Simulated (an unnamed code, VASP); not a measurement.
## KF (Carobbiite) in two plane-wave programs

One calculation is typed for both programs; each brings its own data sets and cutoff. How far apart do they land?

Calculated with the unnamed code; plane waves, with VASP 6.6.1 beside it; relaxation of cell and atoms at PBE and relaxation of cell and atoms at PBEsol with D3(BJ).

## 1. Starting point

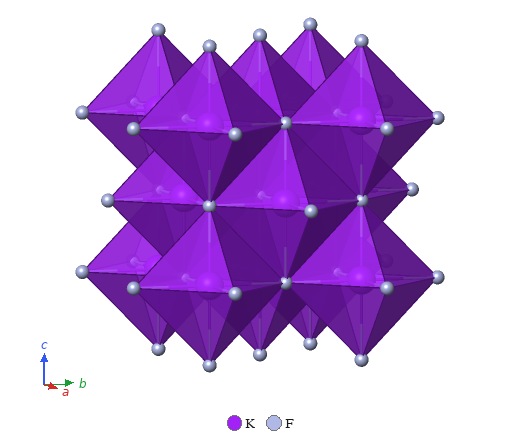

The cell as given, slightly off an axis (potassium purple, fluorine light blue). This picture shows the conventional cell, with its axes. Some periodic images of atoms are drawn too.

## 2. VASP: relaxation of cell and atoms, PBE

The relaxed volume is the usual yardstick between codes: its relative difference is about their pressure difference at one cell divided by the bulk modulus.

Lines of VASP's logs that name or quote its potential files are left out.

INCAR

```
SYSTEM = KF
PREC = Accurate
ENCUT = 520
EDIFF = 1E-06
NELM = 100
ISMEAR = 0
SIGMA = 0.03
LREAL = .FALSE.
ALGO = Normal
GGA = PE
NBANDS = 14
LORBIT = 11
LWAVE = .FALSE.
LCHARG = .FALSE.
KPAR = 4
IBRION = 2
NSW = 50
ISIF = 3
EDIFFG = -0.006
```

POSCAR

```
KF
1.0
    0.0000000000      2.6983056809      2.6983056809
    2.6983056809      0.0000000000      2.6983056809
    2.6983056809      2.6983056809      0.0000000000
K F
1 1
Direct
    0.0000000000      0.0000000000      0.0000000000
    0.5000000000      0.5000000000      0.5000000000
```

KPOINTS

```
Automatic mesh
0
Gamma
8 8 8
0 0 0
```

Potentials, in the order of the species: K_sv and F (PBE family, release 64).

On the command line:

```bash
$ mpirun -np 4 vasp_std
```

Numbers of over 12 decimals in the logs are rounded to 6 here.

What it wrote:

```text
[banner, memory and clock lines left out]
running    4 mpi-ranks, on    1 nodes
 distrk:  each k-point on    1 cores,    4 groups
 distr:  one band on    1 cores,    1 groups

 POSCAR found type information on POSCAR K F
 POSCAR found :  2 types and       2 ions
 LDA part: xc-table for (Slater+PW92), standard interpolation
 POSCAR, INCAR and KPOINTS ok, starting setup
 FFT: planning ... GRIDC
 FFT: planning ... GRID_SOFT
 FFT: planning ... GRID
 WAVECAR not read
 entering main loop
       N       E                     dE             d eps       ncg     rms          rms(c)
DAV:   1     0.111415121436E+03    0.11142E+03   -0.83662E+03   812   0.111E+03
DAV:   2    -0.486329699275E+01   -0.11628E+03   -0.10729E+03  1046   0.297E+02
DAV:   3    -0.943652387149E+01   -0.45732E+01   -0.45567E+01  1058   0.539E+01
DAV:   4    -0.956760181437E+01   -0.13108E+00   -0.13105E+00  1072   0.821E+00
DAV:   5    -0.957050623875E+01   -0.29044E-02   -0.29044E-02  1066   0.103E+00    0.629E+00
DAV:   6    -0.832910737876E+01    0.12414E+01   -0.37730E+00   890   0.155E+01    0.379E+00
DAV:   7    -0.830023426980E+01    0.28873E-01   -0.82192E-02   982   0.241E+00    0.218E+00
DAV:   8    -0.829571169268E+01    0.45226E-02   -0.55275E-02   938   0.242E+00    0.209E-01
DAV:   9    -0.829731527451E+01   -0.16036E-02   -0.49982E-03   988   0.580E-01    0.120E-01
DAV:  10    -0.829781168921E+01   -0.49641E-03   -0.60402E-04   972   0.210E-01    0.620E-02
DAV:  11    -0.829796630798E+01   -0.15462E-03   -0.17276E-04   842   0.104E-01    0.187E-02
DAV:  12    -0.829795973085E+01    0.65771E-05   -0.27551E-05  1034   0.447E-02    0.471E-03
DAV:  13    -0.829795996843E+01   -0.23758E-06   -0.41353E-06   842   0.177E-02
   1 F= -.82979600E+01 E0= -.82979600E+01  d E =-.829796E+01
 curvature:   0.00 expect dE= 0.000E+00 dE for cont linesearch  0.000E+00
 trial: gam= 0.00000 g(F)=  0.108E-59 g(S)=  0.710E-03 ort = 0.000E+00 (trialstep = 0.100E+01)
 search vector abs. value=  0.710E-03
 bond charge predicted
       N       E                     dE             d eps       ncg     rms          rms(c)
DAV:   1    -0.830638441870E+01   -0.84247E-02   -0.14845E-01   992   0.387E+00    0.683E-01
DAV:   2    -0.829937361020E+01    0.70108E-02   -0.26766E-02   938   0.145E+00    0.176E-01
DAV:   3    -0.829860333638E+01    0.77027E-03   -0.14236E-03  1206   0.356E-01    0.119E-01
DAV:   4    -0.829848589131E+01    0.11745E-03   -0.42898E-04  1504   0.148E-01    0.960E-02
DAV:   5    -0.829849853574E+01   -0.12644E-04   -0.39683E-05  1286   0.302E-02    0.147E-02
DAV:   6    -0.829849842935E+01    0.10639E-06   -0.73110E-06  1486   0.175E-02
   2 F= -.82984984E+01 E0= -.82984984E+01  d E =-.538461E-03
 trial-energy change:   -0.000538  1 .order   -0.000538   -0.000710   -0.000367
 step:   2.0701(harm=  2.0701)  dis= 0.00000  next Energy=    -8.298694 (dE=-0.734E-03)
 bond charge predicted
       N       E                     dE             d eps       ncg     rms          rms(c)
DAV:   1    -0.830763516799E+01   -0.91366E-02   -0.16907E-01   986   0.413E+00    0.731E-01
DAV:   2    -0.829963400111E+01    0.80012E-02   -0.30678E-02   944   0.155E+00    0.188E-01
DAV:   3    -0.829875298763E+01    0.88101E-03   -0.16285E-03  1206   0.380E-01    0.127E-01
DAV:   4    -0.829861768403E+01    0.13530E-03   -0.49016E-04  1504   0.158E-01    0.103E-01
DAV:   5    -0.829863245428E+01   -0.14770E-04   -0.45018E-05  1290   0.320E-02    0.159E-02
DAV:   6    -0.829863252634E+01   -0.72058E-07   -0.84053E-06  1498   0.187E-02
   3 F= -.82986325E+01 E0= -.82986325E+01  d E =-.672558E-03
 curvature:  -1.04 expect dE=-0.441E-05 dE for cont linesearch -0.441E-05
 trial: gam= 0.00000 g(F)=  0.591E-60 g(S)=  0.426E-05 ort =-0.550E-04 (trialstep = 0.121E+01)
 search vector abs. value=  0.426E-05
 reached required accuracy - stopping structural energy minimisation
```

Parts of OUTCAR (step 2):

```text
ion  position               nearest neighbor table
   1  0.000  0.000  0.000-   2 2.70   2 2.70   2 2.70   2 2.70   2 2.70   2 2.70
   2  0.500  0.500  0.500-   1 2.70   1 2.70   1 2.70   1 2.70   1 2.70   1 2.70

  LATTYP: Found a face centered cubic cell.
 ALAT       =     5.3966113618

 Subroutine GETGRP returns: Found 48 space group operations
 (whereof 48 operations were pure point group operations)

The static configuration has the point symmetry O_h .

 Found     29 irreducible k-points:

   k-points           NKPTS =     29   k-points in BZ     NKDIM =     29   number of bands    NBANDS=     14

   dimension x,y,z NGX =    28 NGY =   28 NGZ =   28
   dimension x,y,z NGXF=    56 NGYF=   56 NGZF=   56

   ENCUT  =  520.0 eV  38.22 Ry    6.18 a.u.   7.10  7.10  7.10*2*pi/ulx,y,z

   NELECT =      16.0000    total number of electrons

 k-points in reciprocal lattice and weights: Automatic mesh
   0.00000000  0.00000000  0.00000000       0.002
   0.12500000  0.00000000  0.00000000       0.016
   0.25000000  0.00000000  0.00000000       0.016
   0.37500000  0.00000000  0.00000000       0.016
   0.50000000  0.00000000  0.00000000       0.008
   0.12500000  0.12500000  0.00000000       0.012
   0.25000000  0.12500000  0.00000000       0.047
   0.37500000  0.12500000  0.00000000       0.047
   0.50000000  0.12500000  0.00000000       0.047
[...]
-0.37500000  0.50000000  0.12500000       0.023
  -0.25000000  0.50000000  0.25000000       0.012

 average (electrostatic) potential at core
       1 -36.3615       2 -78.0608

 E-fermi :  -2.6956

 k-point     1 :       0.0000    0.0000    0.0000
  band No.  band energies     occupation
    ...
      4     -12.4624      2.00000
      5     -12.4624      2.00000
      6      -2.9188      2.00000
      7      -2.9187      2.00000
      8      -2.9187      2.00000
      9       3.0205      0.00000
     10       7.6351      0.00000
     11       7.6351      0.00000
     12       7.6351      0.00000
     13       9.2490      0.00000
    ...

 k-point     2 :       0.1250    0.0000    0.0000
  band No.  band energies     occupation
    ...
      4     -12.4675      2.00000
      5     -12.4675      2.00000
      6      -3.0502      2.00000
      7      -2.9660      2.00000
      8      -2.9660      2.00000
      9       3.4372      0.00000
     10       7.3891      0.00000
     11       7.8351      0.00000
     12       7.8351      0.00000
     13       9.3799      0.00000
    ...

 k-point     3 :       0.2500    0.0000    0.0000
  band No.  band energies     occupation
    ...
      4     -12.4797      2.00000
      5     -12.4797      2.00000
      6      -3.3293      2.00000
      7      -3.0777      2.00000
      8      -3.0777      2.00000
      9       4.4862      0.00000
     10       7.0322      0.00000
     11       8.3266      0.00000
     12       8.3266      0.00000
     13       9.7953      0.00000
    ...

  Total       -0.0076740     -0.0076740     -0.0076740      0.0000000      0.0000000      0.0000000
  in kB       -0.3083191     -0.3083191     -0.3083191      0.0000000      0.0000000      0.0000000
  external PRESSURE =      -0.3083191 kB  Pullay stress =       0.0000000 kB

  energy-cutoff  :      520.00
  volume of cell :       39.88
      direct lattice vectors                 reciprocal lattice vectors
     0.000000000  2.711647211  2.711647211    -0.184389768  0.184389768  0.184389768
     2.711647211  0.000000000  2.711647211     0.184389768 -0.184389768  0.184389768
     2.711647211  2.711647211 -0.000000000     0.184389768  0.184389768 -0.184389768

 POSITION                                       TOTAL-FORCE (eV/Angst)
 -----------------------------------------------------------------------------------
      0.00000      0.00000      0.00000        -0.000000      0.000000     -0.000000
      2.71165      2.71165      2.71165         0.000000     -0.000000      0.000000
 -----------------------------------------------------------------------------------
    total drift:                                0.000000      0.000000      0.000000

  FREE ENERGIE OF THE ION-ELECTRON SYSTEM (eV)
  ---------------------------------------------------
  free  energy   TOTEN  =        -8.2986325263 eV

  energy  without entropy=       -8.2986325263  energy(sigma->0) =       -8.29863253

 reached required accuracy - stopping structural energy minimisation

 total charge
# of ion       s       p       d       tot
------------------------------------------
    1        1.957   5.589   0.029   7.576
    2        1.731   4.347   0.000   6.077
--------------------------------------------------
tot          3.688   9.936   0.029  13.653

[... 3 further parts left out ...]
```

CONTCAR:

```
KF
   1.00000000000000
     0.0000000000000000    2.7116472105424987    2.7116472105424987
     2.7116472105424987    0.0000000000000000    2.7116472105424987
     2.7116472105424987    2.7116472105424987   -0.0000000000000000
  K               F
     1     1
Direct
     0.0000000000000000    0.0000000000000000    0.0000000000000000
     0.5000000000000000    0.5000000000000000    0.5000000000000000
```

## 3. The unnamed code: relaxation of cell and atoms, PBE

The unnamed code runs on its default PAW (the set named soft_2) files.

The same cell, functional, mesh and smearing now go to the unnamed code, which takes its cutoff from its data sets.

input.yaml

```yaml
crystal:
  lattice:
    - [0.0, 2.6983056809, 2.6983056809]
    - [2.6983056809, 0.0, 2.6983056809]
    - [2.6983056809, 2.6983056809, 0.0]
  atoms:
    - { symbol: K, position: [0.0, 0.0, 0.0] }
    - { symbol: F, position: [0.5, 0.5, 0.5] }
hamiltonian:
  xc: pbe
  pseudopotentials: { kind: paw }
kpoints:
  mp_grid: { grid: [8, 8, 8] }
scf:
  occupations: { method: gaussian, width: 0.03 }
relax:
  f_tol: 0.01
  max_steps: 60
  cell: { stress_tol: 0.05 }
output:
  forces: true
  stress: true
```

On the command line:

```bash
$ dft run input.yaml --threads 4 --pin off --max-ram 9216MiB --backend cpu --events-out ev --progress --plain --runs-dir out
```

What it wrote:

```text
Engine: dft, aarch64-unknown-linux-gnu
Pseudopotentials: kind: paw
Pseudopotential: K, paw, valence charge 9, recommended cutoff 420 eV (normal), K.paw
Pseudopotential: F, paw, valence charge 7, recommended cutoff 420 eV (normal), F.paw
Functional definition: PBE
  parameter kappa = 0.804
  parameter beta = 0.066725
  exchange = pbe_x(kappa = kappa, mu = beta*pi^2/3)
  correlation = pbe_c(beta = beta)
Crystal: 2 atoms, lattice volume = 39.292 Å³
Basis set: ecut = 420 eV, 749 PW (Γ), exchange–correlation on 54×54×54 points (8 copies of the dense FFT grid, shifted against one another)
Bands: 12, of which v1, the nominal top of the filled ones, is band 8 counted from 1 (7 counted from 0)
Symmetry: 48 space group operations
Space group: Fm-3m (ITA 225), of the structure as read, at distance tolerance 3.4e-5 Å
k-points: 29 of 512
Non-local potential: K, projectors of the file, l = 0: 3, l = 1: 2, l = 2: 2
Non-local potential: F, projectors of the file, l = 0: 2, l = 1: 2, l = 2: 1
PAW form: soft (Blöchl's): semilocal exchange-correlation on the pseudo side does not see the compensation charge
PAW one-centre angular grid: K, 110 points (default); XC on 64 Gauss nodes
PAW one-centre angular grid: F, 110 points (default); XC on 64 Gauss nodes
Initial density: superposition of atomic densities (neutral atoms: chi_scale 0, normalization atom), corrected by the library's trained network
Initial wavefunctions: pseudopotential atomic-orbital guess
Functional: x = pbe(κ = 0.804, μ = 0.219515), c = pbe(β = 0.066725)
SCF iter   1: F=—  HF=-2348.802323 eV  |F-HF|=—  |Δ(HF+E_count)|=         —  Δρ=6.30e-4  dr2=7.57e-5  ethr=1.77e-3  ⟨swp⟩=6.0  Hψ=2262  notcnv=0
preconditioner: auto → none  [insulator: Δε(μ)=6.027 eV  Ē_g=17.498 eV  σ=0.030 eV  W_gap=1.00  n_scr=14 (ndim 8)  ℏωp=22.2 eV  f_vac=0.138  D(μ)=0.00/eV (n_scr^D=0)  ε∞_Penn≈2.6]
SCF iter   2: F=—  HF=-2348.802304 eV  |F-HF|=—  |Δ(HF+E_count)|=   1.91e-5  Δρ=9.72e-4  dr2=2.83e-4  ethr=4.73e-7  ⟨swp⟩=2.2  Hψ=877  notcnv=0
SCF iter   3: F=—  HF=-2348.802257 eV  |F-HF|=—  |Δ(HF+E_count)|=   4.75e-5  Δρ=3.90e-4  dr2=5.15e-5  ethr=4.73e-7  ⟨swp⟩=2.0  Hψ=551  notcnv=0
SCF iter   4: F=—  HF=-2348.802263 eV  |F-HF|=—  |Δ(HF+E_count)|=   5.78e-6  Δρ=1.09e-4  dr2=1.32e-6  ethr=3.22e-7  ⟨swp⟩=2.0  Hψ=435  notcnv=0
SCF iter   5: F=—  HF=-2348.802284 eV  |F-HF|=—  |Δ(HF+E_count)|=   2.12e-5  Δρ=2.19e-4  dr2=1.47e-5  ethr=8.25e-9  ⟨swp⟩=2.0  Hψ=555  notcnv=0
SCF iter   6: F=—  HF=-2348.802281 eV  |F-HF|=—  |Δ(HF+E_count)|=   2.76e-6  Δρ=1.15e-4  dr2=4.09e-6  ethr=8.25e-9  ⟨swp⟩=2.0  Hψ=551  notcnv=0
SCF iter   7: F=-2348.802280 eV  HF=-2348.802280 eV  |F-HF|=5.46e-8  |Δ(HF+E_count)|=   1.07e-6  Δρ=1.43e-5  dr2=6.43e-8  ethr=6.25e-10  ⟨swp⟩=3.0  Hψ=1330  notcnv=0
SCF 1 converged in 7 iterations: F = -2348.802280 eV  dr2 = 6.43e-8
  greatest PAW one-centre occupation: 0.987 electrons in one spin orbital (limit 2), on the K atom at site 0 (counted from 0), in its partial waves of l = 0
relax step   1: F+E_penalty+E_count = -2348.80227990 eV  Δ(F+E_penalty+E_count) = +0.000e0 eV  max|allowed force component| = 1.537e-29 eV/Å  Δτ_max = 0.0000 Å  P = +0.402 GPa  Ω = 39.292 Å³  (7 SCF iters, dr2 threshold 1.00e-7 eV, accepted)
[...]
relax step   2: F+E_penalty+E_count = -2348.80188795 eV  Δ(F+E_penalty+E_count) = +3.919e-4 eV  max|allowed force component| = 1.494e-29 eV/Å  Δτ_max = 0.0000 Å  P = -0.046 GPa  Ω = 39.809 Å³  energy of the carried Pulay correction = -9.593e-4 eV  (5 SCF iters, dr2 threshold 2.00e-7 eV, accepted)
[...]
relax step   3: F+E_penalty+E_count = -2348.80292551 eV  Δ(F+E_penalty+E_count) = -1.038e-3 eV  max|allowed force component| = 1.400e-29 eV/Å  Δτ_max = 0.0000 Å  P = +0.010 GPa  Ω = 39.809 Å³  stress off target by 1.04e-2 GPa  SCF on the basis re-selected at this cell (its energy is not comparable with the rows above)  (7 SCF iters)
basis re-selected at this cell: Δ(F+E_penalty+E_count) = -1.038e-3 eV, ΔP = +0.056 GPa vs the last step (what re-selecting the basis moved, of the pressure what is left beyond the Pulay correction that the steps carried, after the strain that the cell walked since its last selection, with what the two solves' SCF thresholds leave and, on support functions, any second-order correction that the steps lacked; it is no m [...]
SCF converged after 7 iterations
Free energy (F): -2348.802926 eV
Harris-Foulkes:  -2348.802926 eV  (|F-HF|=9.09e-13)
Internal energy: -2348.802926 eV  (E = F + TS)
E sigma→0 (E₀):  -2348.802926 eV
Fermi energy:    4.155804 eV
--- Per-component energies (eV) ---
  E_band       = -130.656387
  E_kinetic    = 461.768086
  E_local      = -1132.993403  (includes V_loc(G=0)·N_el)
  E_nonlocal   = 85.887944
  E_hartree    = 409.075311
  E_xc         = -216.304938
  E_vxc        = -268.858205  (∫ρ·V_xc dr)
  E_paw        = -982.118018  (= ΣΔE_a)
  E_vpaw       = -94.613507  (= ΣTr[D̂ρ^β])
  E_aug_tail   = 0.002057  (compensation charges beyond the density's cutoff)
  E_ewald      = -974.119966
  E_smearing   = -0.000000  (= −TS)
  E_closure    = -0.000000  (closes the sum)
  Σ components = -2348.802926   (vs F -2348.802926, Δ=0.00e0)
--- Forces (eV/Å), atoms counted from 1 ---
  atom   1  K     -0.00000000     0.00000000     0.00000000
  atom   2  F      0.00000000    -0.00000000     0.00000000
  max |Σ_I F_I| component: 2.67e-29 eV/Å
--- Stress (GPa, compression-positive) ---
        0.010382      -0.000000      -0.000000
       -0.000000       0.010382      -0.000000
       -0.000000      -0.000000       0.010382
  P = ⅓ Tr σ = 0.0104 GPa (0.104 kbar)
--- Relaxed structure (2 steps of the walk, 2 accepted, 1 SCFs on fresh bases) ---
  F+E_penalty+E_count = -2348.80292551 eV   max|allowed force component| = 1.400e-29 eV/Å   (the final SCF, on the basis selected at the relaxed cell)
  cell:  # Å, volume = 39.8090 Å³
    - [0, 2.710091, 2.710091]
    - [2.710091, 0, 2.710091]
    - [2.710091, 2.710091, 0]
  atoms:
    - { symbol: K, position: [0, 0, 0] }
    - { symbol: F, position: [0.5, 0.5, 0.5] }
```

The job ended after 2.5 s (4 threads of Arm Neoverse V1, shared host; peak memory 0.33 GiB; 4.2 s of CPU time).

## 4. Side by side

Known differences besides the PAW data sets themselves: both relaxations stop at a tolerance, which leaves soft axes loose, and VASP keeps its plane-wave basis; the cutoff is 420 eV in the unnamed code and 520 eV in VASP; VASP leaves aspherical gradient terms in its spheres out (LASPH is not set), the unnamed code keeps them; the unnamed code adds a Pulay correction to the stress that steers its cell, VASP none. Total energies have different zeros and are not compared.

The two programs side by side:

| quantity | unnamed code | VASP | difference |
| --- | --- | --- | --- |
| volume (Å³) | 39.81 | 39.88 | -0.17 % |
| edge a after relaxation, in the typed setting (Å) | 3.833 | 3.835 | -0.06 % |

The walks stopped with 0.01 GPa left in the unnamed code and -0.03 GPa in VASP; each walk ends within a tolerance, so the volume difference is uncertain by about these residues over the bulk modulus, most in soft cells.

(Continued in part 2 of 2.)

[Lines on the potential files, build, host, timing and source positions are cut from VASP's logs without a mark.]

[Logs are printed without paths, hosts, clocks, repeated set-up lines and the standing remarks that a program may print on its own settings, such as how far it seeks lower states.]

[Hosts, paths, dates, database ids (printed as entryN), source tags and the programs' standing remarks are cut or masked in the printed files.]
